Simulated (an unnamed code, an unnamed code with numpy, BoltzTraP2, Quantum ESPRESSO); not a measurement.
## LiHF2: Seebeck coefficient, 900 K against p-type doping, fitted and tested on a withheld row

System: LiHF2, 1 Li, 1 H and 2 F in the cell, space group C2/m. Cell as run: a = 2.971, b = 2.971, c = 5.398 Å, angles 120.7, 120.7, 60.4°, 4 atoms.

Method: DFT PBEsol, scalar-relativistic, plane waves, PseudoDojo norm-conserving pseudopotentials (Quantum ESPRESSO 7.5 and the unnamed code). Semilocal functionals usually give gaps that are too small, and light masses that are too light along with them.

Boltzmann transport in rigid bands with a constant relaxation time, without phonon drag. Mean of the diagonal.

The table, with one value held back:

| p-type doping (cm⁻³) | Seebeck coefficient, 900 K (μV/K) |
| --- | --- |
| 1.000e17 | 1138.3 |
| 1.000e18 | 939.9 |
| 3.000e18 | 845.2 |
| 1.000e19 | 741.5 |
| 3.000e19 | ? |
| 1.000e20 | 543.1 |
| 3.000e20 | 448.6 |
| 1.000e21 | 345.3 |

**Question.** What Seebeck coefficient, 900 K should the row at p-type doping = 3.000e19 cm⁻³ hold? Fit a suitable law to the other rows.

**Law.** For a non-degenerate semiconductor the Seebeck coefficient moves by (k/e) ln 10 = 198 μV/K for each decade of carriers, a straight line in log10 n. Only rows with |S| over 200 μV/K (a picked bound, near the onset of degeneracy) and past any maximum of |S| are used. In symbols, S = c0 + c1 log10 n, with Seebeck coefficient, 900 K in μV/K.

**Fit.** Least squares on 7 rows: the means are 19.1363 for log10 n and 714.557 for the value; the sums about the means are Sxx = 12.325 and Sxy = -2443.94. So c1 = Sxy/Sxx = -198.291 and c0 = 714.557 − c1 × 19.1363 = 4509.11.

| p-type doping (cm⁻³) | log10 n | computed | fit | computed − fit |
| --- | --- | --- | --- | --- |
| 1.000e17 | 17 | 1138.3 | 1138.16 | 0.14 |
| 1.000e18 | 18 | 939.9 | 939.87 | 0.03 |
| 3.000e18 | 18.477 | 845.2 | 845.29 | -0.09 |
| 1.000e19 | 19 | 741.5 | 741.58 | -0.08 |
| 1.000e20 | 20 | 543.1 | 543.29 | -0.19 |
| 3.000e20 | 20.477 | 448.6 | 448.71 | -0.11 |
| 1.000e21 | 21 | 345.3 | 345.00 | 0.30 |

The slope is -198 μV/K a decade, 100 % of the non-degenerate 198.

**Prediction.** At p-type doping = 3.000e19 cm⁻³, log10 n = 19.477, so the law predicts 647.00 μV/K. The computed value is 646.8 μV/K, 0.20 below the prediction (under 0.1 % of it). The row lies between fitted rows, so this is an interpolation. The miss is 1.3 times the rms residual of the fit, 0.16.

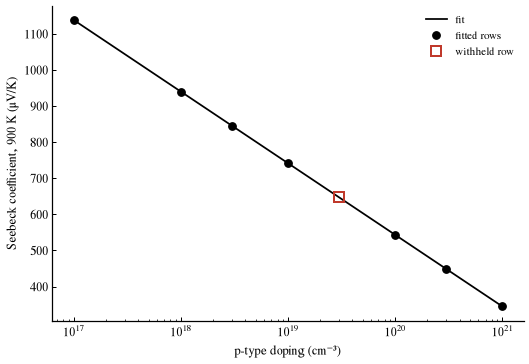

The rows, the fitted law and the withheld row.

Wall times in the study that this comes from, which may hold more runs than are used here (unnamed code, PBEsol, LiHF2, 4 atoms, cutoff 1142.9 eV), all on 4 threads of Arm Neoverse V2, shared host:

| run | k-mesh | dense mesh | wall time |
| --- | --- | --- | --- |
| SCF | 8×8×4 | – | 1.4 s |
| relaxation of atoms | 8×8×6 | – | 4.1 s |
| SCF, dense-mesh levels and bands, from a saved state | 8×8×6 | 12×12×6 | 6.8 s |
| SCF and states at listed k-points, from a saved state | 8×8×6 | – | 4.1 s |

[Hosts, paths, dates, database ids (printed as entryN), source tags and the programs' standing remarks are cut or masked in the printed files.]
